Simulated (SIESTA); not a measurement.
# Energy of Ho along an even scaling of the cell

System: Ho (P6₃/mmc, 2 atoms in the cell).
Method: Kohn-Sham DFT of a periodic cell, PBE, PseudoDojo 3+ lanthanides (4f in the core), converted to PSML, spin-polarised (SIESTA 5.4.2).

The 7 runs differ only in the geometry, by an even scaling of the cell at fixed fractional positions. The structure derives from an entry of the Crystallography Open Database.

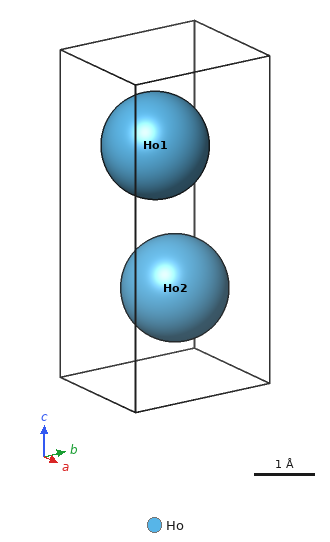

Figure 1. The structure of run 4 (spheres-only view of the cell of the calculation, seen slightly off an axis; atoms are numbered from 1 in the order of the input). An atom can appear more than once, as a periodic image.

**The input of run 4**
```
SystemName                      Ho
SystemLabel                     Ho
NumberOfSpecies                 1
NumberOfAtoms                   2
%block ChemicalSpeciesLabel
  1  67 Ho
%endblock ChemicalSpeciesLabel
%include structure.fdf

%block kgrid.MonkhorstPack
    9   0   0  0.0
    0   9   0  0.0
    0   0   5  0.0
%endblock kgrid.MonkhorstPack
XC.Functional                   GGA
XC.Authors                      PBE
PAO.BasisSize                   DZP
PAO.EnergyShift                 0.003 Ry
Mesh.Cutoff                     800 Ry
Spin                            polarized
%block DM.InitSpin
    1   4.000
    2   4.000
%endblock DM.InitSpin
OccupationFunction              FD
ElectronicTemperature           0.05 eV
MaxSCFIterations                200
SCF.MustConverge                false
SCF.Mixer.Method                Pulay
SCF.Mixer.Weight                0.1
SCF.Mixer.History               10
SCF.DM.Tolerance                5.0e-05
SCF.H.Tolerance                 1.0e-03 eV
WriteForces                     true
Charge.Mulliken                 end
Charge.Hirshfeld                end
Charge.Voronoi                  end
SaveRho                         true
SaveElectrostaticPotential      true
%block SyntheticAtoms
  1
  6 6 5 5
  2.0 0.0 1.0 0.0
%endblock SyntheticAtoms
%block PAO.Basis
  Ho 5
  n=5 0 2
    3.540 0.000
  n=6 0 2
    8.634 0.000
  n=5 1 2
    4.274 0.000
  n=6 1 1
    8.634
  n=5 2 2
    8.686 0.000
%endblock PAO.Basis
```

**File structure.fdf of run 4**
```
LatticeConstant                 1.0 Ang
%block LatticeVectors
     3.5773000000     0.0000000000     0.0000000000
    -1.7886500000     3.0980326770     0.0000000000
     0.0000000000     0.0000000000     5.6158000000
%endblock LatticeVectors
AtomicCoordinatesFormat         Fractional
%block AtomicCoordinatesAndAtomicSpecies
     0.6666666667     0.3333333333     0.7500000000  1  Ho
     0.3333333333     0.6666666667     0.2500000000  1  Ho
%endblock AtomicCoordinatesAndAtomicSpecies
```

Command:
```bash
siesta < Ho.fdf > Ho.out 2>&1
```

Lattice vectors (Å) and fractional positions of run 4:
```
   3.577300    0.000000    0.000000
  -1.788650    3.098033    0.000000
   0.000000    0.000000    5.615800
Ho  0.666667  0.333333  0.750000
Ho  0.333333  0.666667  0.250000
```

Run 3 has the same physical settings and fractional positions; its lattice vectors (Å) are:
```
   3.553291    0.000000    0.000000
  -1.776645    3.077240    0.000000
   0.000000    0.000000    5.578109
```

**Results, with one run withheld**

| run | volume per atom (Å³) | free energy per atom, from the lowest run given (meV) | pressure (GPa) |
| --- | --- | --- | --- |
| 1 | 29.252 | 15.88 | 2.90 |
| 2 | 29.874 | 6.73 | 1.84 |
| 3 | 30.496 | ? | ? |
| 4 | 31.119 | 0.00 | −0.04 |
| 5 | 31.741 | 1.82 | −0.87 |
| 6 | 32.364 | 6.72 | −1.64 |
| 7 | 32.986 | 14.58 | −2.37 |

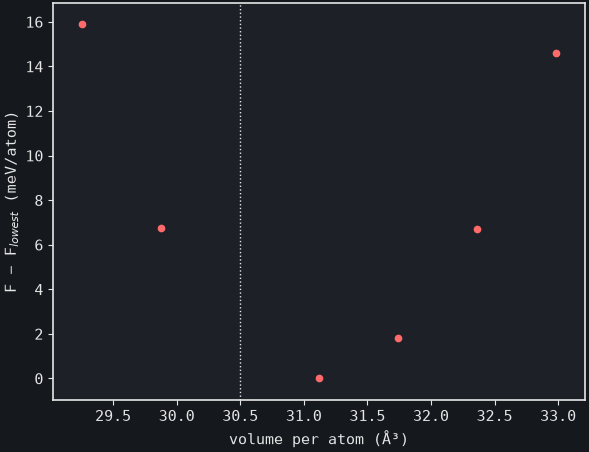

Figure 2. Free energy per atom of the runs given; the dotted line marks run 3.

Estimate the energy of run 3 from the others.

A cubic polynomial in V^(−2/3) (the Birch–Murnaghan form), fitted to the 6 runs given, misses them by at most 0.03 meV per atom. With x = V^(−2/3) − 0.10095 Å⁻², it reads F = 0.020783 − 365.71 x + 9.3138e+05 x² − 5.1486e+06 x³ (meV per atom). At run 3 it gives 1.55 meV per atom, and the run itself gives 1.54. The slope of the fit gives a pressure −dF/dV of 0.86 GPa there, and the run prints 0.85 GPa. The fit has its minimum at 31.087 Å³ per atom, where V d²F/dV² gives 43.5 GPa. Cell shape and fractional positions are held, so this is the stiffness under even scaling; the relaxed bulk modulus wasn't computed.

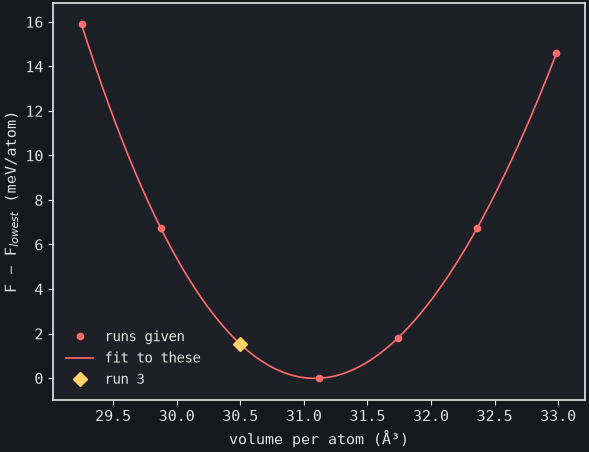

Figure 3. The fit and the withheld run.

**Some lines of the output (run 3)**
```
[...]
outcell: Cell volume (Ang**3)        :     60.9929
stepf: Fermi-Dirac step function
siesta: Etot    =     -2401.920525
siesta: FreeEng =     -2401.940686
        iscf     Eharris(eV)        E_KS(eV)     FreeEng(eV)     dDmax    Ef(eV) dHmax(eV)
siesta: E_KS(eV) =            -2402.2974
siesta: E_KS - E_eggbox =     -2402.2974
siesta: Etot    =     -2402.297447
siesta: FreeEng =     -2402.326615
siesta:         Fermi =      -3.999779
siesta: Cell volume =         60.992869 Ang**3
    Orbital volume contribution        =           3.897995 eV
```

Notes: Points of doubt noted for this run: mulliken charges of long orbitals; trivalent lanthanide file without f moment. With a small basis of atomic orbitals these values can differ much from converged plane-wave results.

Time and hardware: 7 timed runs behind this (PBE single point; inputs of 2 atoms) needed 3 to 4.1 min of wall time each (median 3.8 min), on one thread of Arm Neoverse V1. Launch command of the longest: `siesta Ho.fdf > Ho.out 2>&1`. The hosts were shared, so the times are rough.
